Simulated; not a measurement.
## Which settings matter for the resistivity of TePt (R-3m)

Wanted: the sensitivity of the electron–phonon results for TePt (R-3m) to each numerical setting, wrong inputs included. The first relaxation steps of the session are not shown, so no cell shown is the starting entry, unless a step says so.

Calculated with an electronic-structure code; DFT PBEsol, scalar-relativistic, plane waves, PAW.

**What experiment says.**

For PtTe (flux-grown crystals), “Electronic and topological properties of the van der Waals layered superconductor PtTe” (2022, arxiv:2203.06655) gives, by low-temperature heat capacity: Sommerfeld coefficient γ (electronic heat capacity coefficient per formula unit, fit 0.63 to …) 3 mJ/(mol K²).

### 1. The cell after earlier relaxation steps

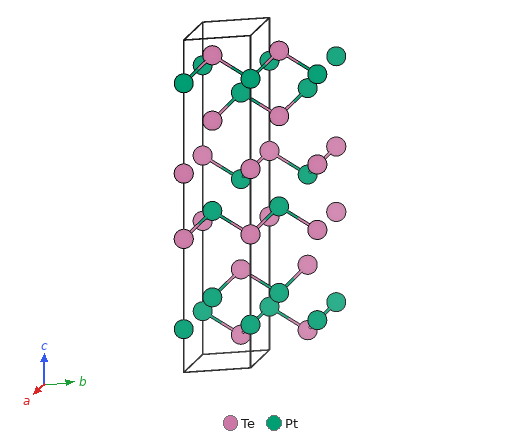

The cell as given, slightly off an axis (tellurium pink, platinum teal). 1×2×1 cells are drawn. This picture shows the conventional cell, with its axes. Bonds to atoms that aren't drawn are left out. Some periodic images of atoms are drawn too.

### 2. Tight relaxation

Phonons are second derivatives about the minimum, so the remaining forces must be small: the thresholds are tightened. Earlier relaxation steps are not shown.

Contents of input.yaml:

```yaml
crystal:
  lattice:
    - [1.9806566647, 1.1435326585, 6.6233866931]
    - [-1.9806566647, 1.1435326585, 6.6233866931]
    - [0.0, -2.2870653171, 6.6233866931]
  atoms:
    - { symbol: Te, position: [0.5984280302, 0.5984280302, 0.5984280302] }
    - { symbol: Te, position: [0.4015719698, 0.4015719698, 0.4015719698] }
    - { symbol: Pt, position: [0.8699391228, 0.8699391228, 0.8699391228] }
    - { symbol: Pt, position: [0.1300608772, 0.1300608772, 0.1300608772] }
kpoints:
  mp_grid: { grid: [9, 9, 9] }
hamiltonian:
  xc: pbesol
scf:
  occupations: { method: methfessel_paxton, width: 0.2 }
output:
  forces: true
  stress: true
  eigenvalues: true
relax:
  adjacent_minimum: "off"
  f_tol: 0.001
  max_steps: 60
  cell: { stress_tol: 0.01 }
```

The run is started by

```console
$ dft run input.yaml --threads 4 --pin off --max-ram 16384MiB --backend cpu --events-out ev --progress --plain --runs-dir out
```

Numbers of over 12 decimals in the logs are rounded to 6 here.

The program printed:

```text
[the first part of the log is left out]
  E_aug_tail   = -0.000058  (compensation charges beyond the density's cutoff)
  E_ewald      = -7859.527900
  E_core_change = 1.323593  (= ΣΔE_core)
  E_smearing   = 0.001208  (= −TS)
  E_closure    = 0.000000  (closes the sum)
  Σ components = -38572.015670   (vs F -38572.015670, Δ=0.00e0)
--- Forces (eV/Å), atoms counted from 1 ---
  atom   1  Te    -0.00000000    -0.00000000     0.00003051
  atom   2  Te    -0.00000000     0.00000000    -0.00003051
  atom   3  Pt     0.00000000     0.00000000    -0.00013727
  atom   4  Pt     0.00000000    -0.00000000     0.00013727
  max |Σ_I F_I| component: 1.73e-18 eV/Å
--- Stress (GPa, compression-positive) ---
        0.001218       0.000000      -0.000000
        0.000000       0.001218       0.000000
       -0.000000       0.000000      -0.002947
  P = ⅓ Tr σ = -0.0002 GPa (-0.002 kbar)
--- Band table (eV; the first three rows and the last of 85) ---
  k-point 0: bands = ["-83.9100", "-83.8870", "-38.2261", "-38.2261", "-38.0873", "-38.0873", "-38.0474", "-37.9432", "-22.7388", "-22.7388", "-22.7346", "-22.7346", "-22.7114", "-22.7114", "-22.7087", "-22.7087", "-22.7022", "-22.7005", "1.1566", "2.7637", "7.6612", "9.0104", "9.0104", "9.7026", "9.7026", "10.1560", "11.4947", "11.4947", "12.6089", "12.6089", "12.8154", "15.1886", "15.1886", "15.4236", "15.7861", "17.4146", "17.4146", "19.1405", "20.6801", "20.9184", "20.9184"]
  k-point 1: bands = ["-83.9094", "-83.8876", "-38.2281", "-38.2261", "-38.1028", "-38.0855", "-38.0324", "-37.9434", "-22.7388", "-22.7384", "-22.7347", "-22.7341", "-22.7117", "-22.7115", "-22.7089", "-22.7083", "-22.7019", "-22.7001", "1.2853", "2.8062", "7.7949", "9.0366", "9.0814", "9.5289", "9.8662", "10.2027", "11.1570", "11.3044", "12.5851", "12.6233", "12.8780", "14.0826", "15.1227", "15.7137", "16.4013", "16.6847", "17.0736", "19.6762", "20.2682", "20.8645", "21.2556"]
  k-point 2: bands = ["-83.9076", "-83.8893", "-38.2330", "-38.2259", "-38.1273", "-38.0812", "-38.0090", "-37.9444", "-22.7388", "-22.7376", "-22.7352", "-22.7331", "-22.7125", "-22.7117", "-22.7092", "-22.7075", "-22.7012", "-22.6992", "1.6395", "2.9290", "8.0723", "8.8084", "9.1409", "9.5605", "10.1888", "10.3093", "10.9216", "10.9960", "12.4008", "12.5038", "12.7745", "13.0609", "14.4060", "14.9416", "15.8922", "16.3779", "17.6847", "19.1983", "20.0406", "21.1186", "21.9697"]
  k-point 84: bands = ["-83.9094", "-83.8876", "-38.2281", "-38.2261", "-38.1028", "-38.0855", "-38.0324", "-37.9434", "-22.7389", "-22.7385", "-22.7347", "-22.7341", "-22.7121", "-22.7120", "-22.7084", "-22.7079", "-22.7028", "-22.6993", "1.8172", "2.0074", "8.8917", "9.0444", "9.1846", "9.4349", "9.7336", "9.8191", "11.3666", "11.4959", "12.4782", "12.6200", "12.9985", "13.0696", "14.6957", "15.1760", "16.0813", "16.9673", "18.0856", "19.7979", "20.0067", "20.6451", "21.0287"]
--- Relaxed structure (5 steps of the walk, 4 accepted, 1 SCFs on fresh bases) ---
  F+E_penalty+E_count = -38572.01566975 eV   max|allowed force component| = 1.373e-4 eV/Å   (the final SCF, on the basis selected at the relaxed cell)
  cell:  # Å, volume = 90.0496 Å³
    - [1.980433, 1.143404, 6.627818]
    - [-1.980433, 1.143404, 6.627818]
    - [0, -2.286807, 6.627818]
  atoms:
    - { symbol: Te, position: [0.598377, 0.598377, 0.598377] }
    - { symbol: Te, position: [0.401623, 0.401623, 0.401623] }
    - { symbol: Pt, position: [0.869917, 0.869917, 0.869917] }
    - { symbol: Pt, position: [0.130083, 0.130083, 0.130083] }
```

Run time: 27 s. Hardware: 4 threads of Arm Neoverse V1, shared host; peak memory 0.58 GiB; 1.7 min of CPU time.

Little changed from the start: no atom moved by 0.005 Å and no cell edge by 0.1 %.

Numbers from this step:

```
pressure          : -1.71e-4 GPa
volume per atom   : 22.51 Å³/atom
metallic on mesh  : yes
gap on the k-mesh : 0 eV
```

The largest force is now 1.4e-4 eV/Å and the largest stress component 0.0029 GPa, small enough for phonons.

### 3. Resistivity: k mesh 8×8×8

The k mesh carries the ground state and the response; it alone departs from the middle rung (q 2×2×2, k 6×6×6, scattering 8×8×8, Methfessel–Paxton 0.2 eV or Gaussian 0.15 eV for a magnet, default cutoff).

Contents of input.yaml:

```yaml
crystal:
  lattice:
    - [1.9804332967, 1.1434036969, 6.6278177733]
    - [-1.9804332967, 1.1434036969, 6.6278177733]
    - [0.0, -2.2868073939, 6.6278177733]
  atoms:
    - { symbol: Te, position: [0.59837741, 0.59837741, 0.59837741] }
    - { symbol: Te, position: [0.40162259, 0.40162259, 0.40162259] }
    - { symbol: Pt, position: [0.8699170976, 0.8699170976, 0.8699170976] }
    - { symbol: Pt, position: [0.1300829024, 0.1300829024, 0.1300829024] }
kpoints:
  mp_grid: { grid: [8, 8, 8] }
hamiltonian:
  xc: pbesol
scf:
  occupations: { method: methfessel_paxton, width: 0.2 }
output:
  eigenvalues: true
phonons:
  method: dfpt
  qmesh: [2, 2, 2]
  temperatures: { t_max: 1000, t_step: 50 }
  qpath:
    path:
      - [[0.0, 0.0, 0.0], [0.5, 0.5, 0.5], [0.81349218, 0.18650782, 0.5]]
      - [[0.5, -0.18650782, 0.18650782], [0.5, 0.0, 0.0], [0.0, 0.0, 0.0], [0.34325391, -0.34325391, 0.0]]
      - [[0.65674609, 0.0, 0.34325391], [0.5, 0.0, 0.5], [0.0, 0.0, 0.0]]
    npoints: 10
  electrical_resistivity:
    mesh: [8, 8, 8]
    temperatures: [20.0, 50.0, 80.0, 100.0, 150.0, 200.0, 273.0, 300.0, 400.0, 500.0, 600.0, 800.0]
  superconductivity: { mesh: [8, 8, 8], eliashberg_equations: false }
  electron_occupations: "off"
```

The program printed:

```text
Warning: phonons: the dynamical matrix that this run interpolates holds no multipole term above the dipole-dipole one, and a site of this crystal is no centre of inversion, so its interpolated transverse optical and acoustic branches and sound speeds can stay off near Gamma, and the density of states and the thermodynamics with them. What a run solves at a wave vector of phonons.qpoints, Gamma apart, where the deck admits one, is free of this, and under fd what a larger phonons.supercell samples
[...]
Crystal: 4 atoms, lattice volume = 90.050 Å³
Basis set: ecut = 420 eV, 1763 PW (Γ), exchange–correlation on 96×96×96 points (8 copies of the dense FFT grid, shifted against one another)
Bands: 41, of which v1, the nominal top of the filled ones, is band 34 counted from 1 (33 counted from 0)
Symmetry: 12 space group operations
k-points: 65 of 512
[...]
SCF iter   1: F=—  HF=-38572.019539 eV  |F-HF|=—  |Δ(HF+E_count)|=         —  Δρ=5.02e-3  dr2=2.08e-2  ethr=1.77e-3  ⟨swp⟩=6.4  Hψ=10443  notcnv=0
[...]
SCF iter   9: F=-38572.014839 eV  HF=-38572.014839 eV  |F-HF|=0.00e0  |Δ(HF+E_count)|=  2.40e-10  S|Δr|=    0.00e0  Δρ=1.02e-7  dr2=9.72e-12  ethr=1.00e-12  ⟨swp⟩=10.1  Hψ=15122  notcnv=0
SCF 1 converged in 9 iterations: F = -38572.014839 eV  dr2 = 9.72e-12
[...]
iter 1 solved again at ethr=1.60e-7 eV; its pass at ethr=3.10e-3 eV (dr2=1.09e-4 eV) is discarded
SCF iter   1: F=—  HF=-38572.014791 eV  |F-HF|=—  |Δ(HF+E_count)|=         —  Δρ=4.51e-7  dr2=1.46e-10  ethr=1.60e-7  ⟨swp⟩=4.0  Hψ=17114  notcnv=0
eigensolver tolerance schedule: the retry pair's looser diagonalisation over-reported the residual by 744194.76 of it (diagonalisation noise at an unbounded share of the residual, at the tolerance the schedule requests for it); recorded, not acted on — ethr = c·dr2/N_el stays at c = 1.0e-1
[...]
SCF iter   2: F=—  HF=-38572.014839 eV  |F-HF|=—  |Δ(HF+E_count)|=   4.82e-5  S|Δr|=    0.00e0  Δρ=6.02e-7  dr2=2.99e-10  ethr=1.00e-12  ⟨swp⟩=4.0  Hψ=7968  notcnv=0
[...]
SCF iter   5: F=-38572.014839 eV  HF=-38572.014839 eV  |F-HF|=0.00e0  |Δ(HF+E_count)|=  7.28e-12  S|Δr|=    0.00e0  Δρ=2.61e-8  dr2=8.00e-13  ethr=1.00e-12  ⟨swp⟩=2.9  Hψ=7190  notcnv=0
SCF 2 converged in 5 iterations: F = -38572.014839 eV  dr2 = 8.00e-13
phonons: the bands overlap, so this run is a metal and interpolates without the dipole-dipole term. If the crystal is really an insulator or semiconductor, its LO-TO splitting is missing
NSCF: frozen V_eff on 65 k-points
[...]
DFPT response loops at q = (0, 0, 0) (fractional): preconditioner auto → Kerker (q_TF=auto, 2.604 Å⁻¹) (partly filled bands, converged f_vac=0.015); β = 1.00, the filter's whole step (`scf.mixing.beta` (0.50) is not read by the response loops under this deck's `scf.mixing.preconditioner`; to damp them name `kerker` or `kerker_dos`, under which they read `scf.mixing.beta`, and type it under 1.00, their step now; both keys bind the ground state too); Broyden in place of MSR1
[...]
SCF iter   1: F=—  HF=-38572.019539 eV  |F-HF|=—  |Δ(HF+E_count)|=         —  Δρ=5.02e-3  dr2=2.08e-2  ethr=1.77e-3  ⟨swp⟩=6.4  Hψ=10443  notcnv=0
[...]
SCF iter   9: F=-38572.014839 eV  HF=-38572.014839 eV  |F-HF|=7.28e-12  |Δ(HF+E_count)|=  2.40e-10  S|Δr|=    0.00e0  Δρ=1.02e-7  dr2=9.77e-12  ethr=1.00e-12  ⟨swp⟩=2.2  Hψ=7337  notcnv=0
SCF 3 converged in 9 iterations: F = -38572.014839 eV  dr2 = 9.77e-12
[...]
SCF converged after 9 iterations
Stability not checked: this state was not tested for a lower state beside it, because cold or Methfessel-Paxton smearing, or corrected tetrahedra, fill the levels in a way that the test cannot read (fill_not_monotonic; see scf.lower_state_search)
Free energy (F): -38572.014839 eV
[...]
Internal energy: -38572.012247 eV  (E = F + TS)
E sigma→0 (E₀):  -38572.014191 eV
Entropy (-TS):   -0.002591 eV (-0.648 meV/atom)
Fermi energy:    14.550992 eV
[...]
--- Band table (eV; the first three rows and the last of 65) ---
  k-point 0: bands = [... 30 lower, 12.8138, 15.1895, 15.1895, 15.4227, 15.7847, 17.4152, 17.4152, 19.1399, ... 3 higher]
  k-point 1: bands = [... 30 lower, 12.8774, 13.9378, 15.1082, 15.6630, 16.2772, 16.7992, 16.9942, 19.7643, ... 3 higher]
  k-point 2: bands = [... 30 lower, 12.7047, 12.9006, 14.0073, 14.8536, 15.7999, 16.2253, 17.8369, 18.9340, ... 3 higher]
  k-point 64: bands = [... 30 lower, 12.8646, 12.9028, 15.7815, 15.7815, 16.4726, 16.4726, 18.0643, 19.0856, ... 3 higher]
--- Phonons (Γ-DFPT): 4 representative perturbations + reference (Σ response iterations 16) ---
  ASR residual: 7.415e-5 → 0.000e0 eV/Å²; symmetrization residual: 3.579e-7 eV/Å²
  ASR residual per site (eV/Å²): 1.07e-5 1.07e-5 7.42e-5 7.42e-5
  Γ frequencies (cm⁻¹): 0.00 0.00 0.00 87.92 87.92 114.20 150.18 159.37 159.37 169.32 178.33 178.33
--- Phonons (arbitrary-q DFPT): 4 irreducible q on the 2×2×2 mesh ---
  q = [0.0000, 0.0000, 0.0000] (star 1, of the zone-centre solve; hermiticity 5.93e-8, symmetrization 6.71e-11): 0.00 0.00 0.00 87.92 87.92 114.20 150.18 159.37 159.37 169.32 178.33 178.33
  q = [0.0000, 0.0000, -0.5000] (star 3, 6 solved perturbations on 150 of 512 k-point pairs; hermiticity 8.70e-6, symmetrization 3.59e-6): 56.10 70.16 80.05 96.39 99.11 103.28 149.89 160.79 160.95 173.05 181.03 182.29
  q = [0.0000, -0.5000, -0.5000] (star 3, 4 solved perturbations in 820 linear systems a pass and spin channel, the states on 260 of 512 k-point pairs; hermiticity 5.02e-6, symmetrization 2.87e-6): 53.87 60.24 80.25 97.84 98.40 108.91 158.46 161.73 162.05 169.35 181.39 182.40
[...]
sum rule: each row above includes the acoustic sum rule's correction from the zone centre's row sums; it moved no ω² by more than (0.32 cm⁻¹)²
  mesh force constants: q→R imaginary residual 0.00e0; ASR residual 7.415e-5 → 0.000e0 eV/Å²; symmetrization residual 1.421e-14 eV/Å²
  interpolated dispersion: 73 rows × 12 modes
  density of states and harmonic sums: on the 18×18×18 q-mesh, interpolated from the force constants of a 2×2×2 supercell (no non-analytic term)
  largest difference from the sums on the solved wave vectors: F 8.62e-2 eV, S 1.18e-4 and C_V 3.23e-5 eV/K
  zero-point energy: 0.091892 eV/cell   skipped modes (ω ≤ 0): 3   left out of the sums: 4.29e-5 of the cell's modes: C_V's classical limit lies that fraction below 3 k_B per atom; for a crystal, a wire or a layer, F and S can be off by more, and a phonons.interpolated_qmesh denser along its periods is the remedy for the sampling
--- Electrical resistivity: potentials and phonons of a 2×2×2 supercell ---
  scattering by harmonic phonons alone, with no dipole-dipole term; scattering by other electrons, impurities, surfaces and spin disorder is left out, and so is spin–orbit coupling
  the resistivity is that of a variational response, whose dependence on the energy is improved iteratively
  at the Fermi level of each mesh (of a tensor a third of its trace):
           mesh   spin    states/(eV spin)  plasma energy (eV)         λ      λ_tr    ħω_log (meV)
          8×8×8                     0.9329              6.1856    0.3842    0.3719          10.700
          4×4×4                     0.9160              5.5789    0.3651    0.3541          10.726
  resistivity on the deck's mesh, µΩ·cm:
     T (K)       trace/3  mesh converged            xx            yy            zz    lowest order   relaxation time
     20.00     8.0792e-2              no     6.0479e-2     6.0480e-2     1.2142e-1       1.1661e-1         9.1556e-2
     50.00      1.0232e0              no     7.9978e-1     7.9978e-1      1.4700e0        1.1408e0          1.0721e0
     80.00      2.3933e0              no      1.8845e0      1.8845e0      3.4110e0        2.5120e0          2.4692e0
    100.00      3.3339e0              no      2.6317e0      2.6317e0      4.7382e0        3.4422e0          3.4227e0
    150.00      5.6134e0              no      4.4437e0      4.4437e0      7.9528e0        5.7113e0          5.7321e0
    200.00      7.8060e0              no      6.1857e0      6.1857e0      1.1047e1        7.9127e0          7.9560e0
    273.00      1.0929e1              no      8.6660e0      8.6660e0      1.5456e1        1.1062e1          1.1127e1
    300.00      1.2072e1              no      9.5730e0      9.5730e0      1.7070e1        1.2216e1          1.2287e1
    400.00      1.6271e1              no      1.2907e1      1.2907e1      2.2999e1        1.6462e1          1.6554e1
    500.00      2.0444e1              no      1.6222e1      1.6222e1      2.8888e1        2.0686e1          2.0795e1
    600.00      2.4609e1              no      1.9534e1      1.9534e1      3.4759e1        2.4906e1          2.5027e1
    800.00      3.2952e1              no      2.6182e1      2.6182e1      4.6492e1        3.3373e1          3.3507e1
  mean free path at 20 K (of a tensor a third of its trace): 1820 nm by what each carries, 1516 by the Fermi surface alone
  Hall coefficient in a weak field at 20 K (a third of the trace): 1.455e-10 m³/C (how far it moves between the two finest meshes is not known); by each state's relaxation time: 1.504e-10 m³/C; by a constant relaxation time: 1.360e-10 m³/C
[...]
the resistivity times a path that all electrons share, by the Fermi surface of the deck's mesh alone (a third of the trace): 1.160e-15 Ω·m²
  not converged in the mesh (λ; λ_tr; the resistivity at 20 K by 21.57 %; the resistivity at 50 K by 26.84 %; the resistivity at 80 K by 27.93 %; the resistivity at 100 K by 28.19 %; the resistivity at 150 K by 28.38 %; the resistivity at 200 K by 28.37 %; the resistivity at 273 K by 28.28 %; the resistivity at 300 K by 28.24 %; the resistivity at 400 K by 28.15 %; the resistivity at 500 K by 28.11 %; the resistivity [...]
  vibrations of 8 cells: unjudged by the run; compare a larger repeat
  the changes of the potential over all sites missed a rigid shift's by 0.00 % (the site terms' by 0.07 %)
  between the force constants' wavevectors the phonons are obtained by Fourier interpolation alone: phonons.electron_occupations is off
--- Superconductivity: potentials and phonons of a 2×2×2 supercell ---
  pairing by harmonic phonons, in the closed forms alone; spin fluctuations are left out, and so is spin–orbit coupling
           mesh         λ    ħω_log (meV)  μ* declared at (meV)
          8×8×8    0.3842          10.700               13.323
          4×4×4    0.3651          10.726               13.317
  λ by the species' shares of the modes' patterns: Te 0.1830, Pt 0.2012
  transition temperature on the deck's mesh (K), isotropic and anisotropic, restricted to the Fermi surface (FSR) and over the full bandwidth (FBW), and the last with the density of states resolved in a narrower window:
        μ*   McMillan   Allen–Dynes      iso. FSR      iso. FBW    aniso. FSR    aniso. FBW  narrow window
      0.08      0.664         0.675             -             -             -             -              -
      0.10      0.411         0.417             -             -             -             -              -
      0.12      0.230         0.233             -             -             -             -              -
      0.13      0.164         0.166             -             -             -             -              -
      0.14      0.112         0.114             -             -             -             -              -
      0.16      0.045         0.046             -             -             -             -              -
      0.20      0.003         0.003             -             -             -             -              -
  not judged without the Eliashberg equations: between neighbouring meshes, the two finest first, λ moves by 4.97 %
  vibrations of 8 cells: unjudged by the run; compare a larger repeat
[...]
```

Elapsed: 12 min, on 4 threads; peak memory 2.6 GiB; 46 min of CPU time.

Numbers from this step:

```
zero point energy                                                              : 0.09189 eV/cell
share of imaginary modes in the plain interpolation between solved wavevectors : 0
highest frequency, solved or plainly interpolated                              : 183.4 cm⁻¹
Debye temperature (second moment)                                              : 246 K
resistivity at 300 K                                                           : 12.07 μΩ cm, mean of the axes
coupling constant λ                                                            : 0.3842
density of states at the Fermi level                                           : 0.9329 states/eV a spin and cell
log mean phonon energy ħω_log                                                  : 10.7 meV
transport coupling constant λ_tr                                               : 0.3574, 0.3574, 0.401 (xx, yy, zz)
Drude plasma energy                                                            : 6.604, 6.604, 5.25 eV (xx, yy, zz)
resistivity times mean free path                                               : 10.13, 10.13, 14.53 × 10⁻¹⁶ Ω m² (xx, yy, zz)
second-moment phonon energy ħω₂                                                : 13.32 meV
```

Solved on the 2×2×2 mesh alone; all other wavevectors are interpolated. The phonon branches at the labelled points (cm⁻¹):

```tsv
point	branch 1	branch 2	branch 3	branch 4	branch 9	branch 10	branch 11	branch 12
Γ	0	0	0	88	159	169	178	178
T	27	27	40	89	156	167	181	181
H2	67	75	80	97	166	176	178	180
jump to H0	67	75	80	97	166	176	178	180
L	56	70	80	96	161	173	181	182
Γ	0	0	0	88	159	169	178	178
S0	68	75	80	97	166	175	179	180
jump to S2	68	75	80	97	166	175	179	180
F	54	60	80	98	162	169	181	182
Γ	0	0	0	88	159	169	178	178
```

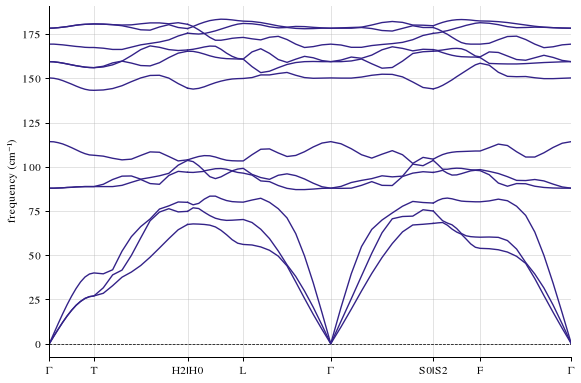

Phonon branches along the path.

(Continued in part 2 of 8.)

[Logs are printed without paths, hosts, clocks, repeated set-up lines and the standing remarks that a program may print on its own settings, such as how far it seeks lower states.]

[Hosts, paths, dates, database ids (printed as entryN), source tags and the programs' standing remarks are cut or masked in the printed files.]
